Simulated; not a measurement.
# Charge states of V_P in AlP

A P vacancy (V_P) in AlP (F4̄3m), in a supercell of 54 atoms. The energies are r²SCAN results of an electronic-structure code. Zero on the horizontal axis is the valence edge.

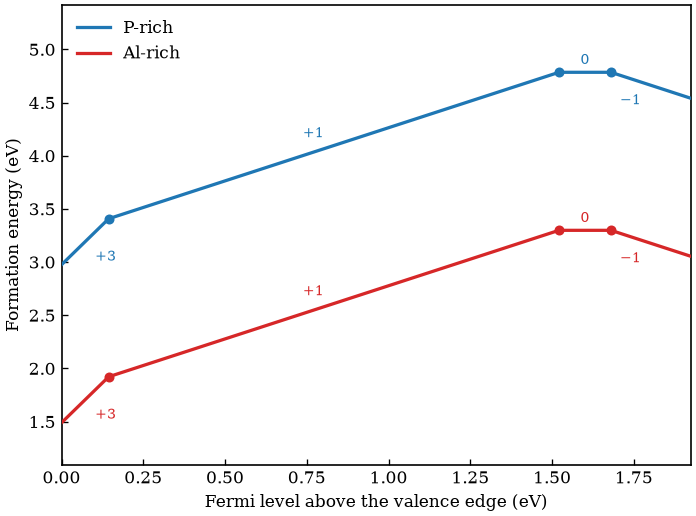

As the Fermi level rises through the gap, the lowest state goes +3 → +1 → 0 → −1. The transition levels are ε(+3/+1) = 0.14 eV, ε(+1/0) = 1.52 eV and ε(0/−1) = 1.68 eV above the valence edge. +2 is never the lowest state: the defect goes from +3 straight to +1, which is called negative-U behaviour. ε(+3/+1) lies so close to a band edge that a cell of 54 atoms can't tell it from a shallow level. The range of 0 is narrower than the shift that the finite-size corrections give these levels, so it is uncertain. Going from P-rich to Al-rich conditions lowers all formation energies by 1.49 eV and leaves the transition levels where they are. Compounds other than the host aren't considered in these limits. Charge states from +3 to −1 were run. Charged states carry corrections for the periodic images and the potential's zero, of up to 0.94 eV. The gap is 1.92 eV in r²SCAN, as a rule still less than the measured one.

Values given without a source come from calculations.

Wall times in the study that this comes from, which may hold more runs than are used here, all on 4 threads of Arm Neoverse V2, shared host:

| run | level | formula | atoms | charge | k-mesh | cutoff | runs | wall time |
| --- | --- | --- | --- | --- | --- | --- | --- | --- |
| relaxation of atoms | r2SCAN | Al27P26 | 53 | -1 to +3 | 2×2×2 | 500 eV | 3 | 4.1 to 7 min each |
| relaxation of atoms | r2SCAN, spin-polarised | Al27P26 | 53 | -1 to +2 | 2×2×2 | 500 eV | 3 | 9.9 to 24 min each |
| relaxation of atoms | r2SCAN | AlP | 2 | 0 | 6×6×6 | 500 eV | 1 | 1.5 s |
| SCF, from a saved state | r2SCAN | Al27P26 | 53 | -1 to +3 | 2×2×2 | 500 eV | 3 | 41 to 42 s each |
| SCF, from a saved state | r2SCAN, spin-polarised | Al27P26 | 53 | 0 | 2×2×2 | 500 eV | 5 | 3 to 7.4 min each |
| SCF and fields at the nuclei, from a saved state | r2SCAN, spin-polarised | Al27P26 | 53 | -1 to +2 | 2×2×2 | 500 eV | 3 | 79 to 90 s each |
| SCF and bands | r2SCAN | AlP | 2 | 0 | 6×6×6 | 500 eV | 1 | 2.4 s |
| place-levels (post-processing) | r2SCAN | Al27P26 | 53 | 0 | – | – | 1 | 0.53 s |

Each time is that of one step. Some steps read the files of earlier runs, which need not all be listed here.
